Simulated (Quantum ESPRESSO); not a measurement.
# Which band structure is which?

TlCl and TlBr in one structure type (Pm3̄m), both calculated in Quantum ESPRESSO with the PBE functional and spin–orbit coupling. They differ in one element alone, Cl and Br, which stand in one column of the periodic table. Each panel has its zero at its own valence-band top.

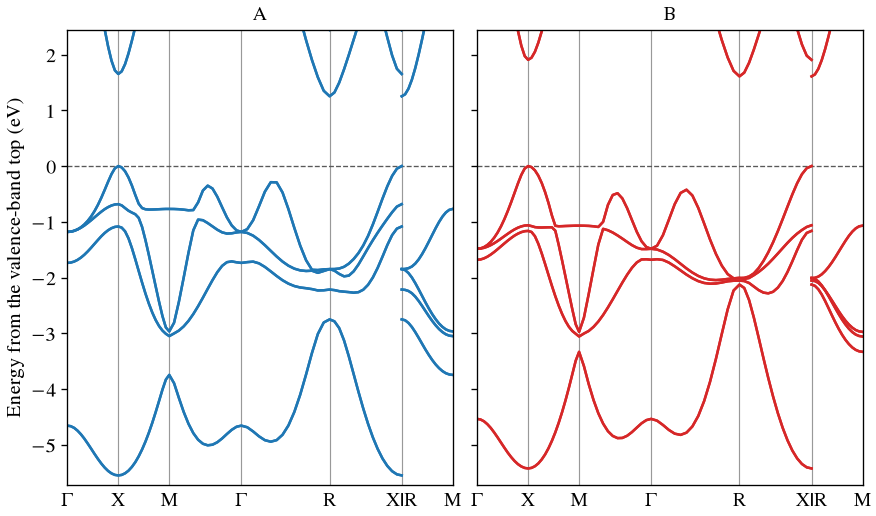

**Which panel shows which compound? The gap falls down the column in these runs.**

A is TlBr and B is TlCl.

| compound | a (Å) | gap on the path (eV) | kind | valence top | conduction bottom |
| --- | --- | --- | --- | --- | --- |
| TlCl | 3.83 | 1.61 | indirect | X | R |
| TlBr | 3.98 | 1.25 | indirect | X | R |

Both gaps are indirect on this path. Spin–orbit coupling is included.

Measured cost of this study's runs, whether or not they are used above (Quantum ESPRESSO's pw.x, PBE, spin-orbit, 2 atoms, cutoff 843.6 eV), all on 4 MPI ranks of Arm Neoverse V1, shared host:

| run | formula | k-mesh | wall time |
| --- | --- | --- | --- |
| SCF | TlCl | 8×8×8 | 33 s |
| bands at fixed density | TlCl | – | 91 s |
| SCF | TlBr | 8×8×8 | 35 s |
| bands at fixed density | TlBr | – | 89 s |

Each time is that of one step. Some steps read the files of earlier runs, which need not all be listed here.

[This study's Quantum ESPRESSO runs used version 7.5.]
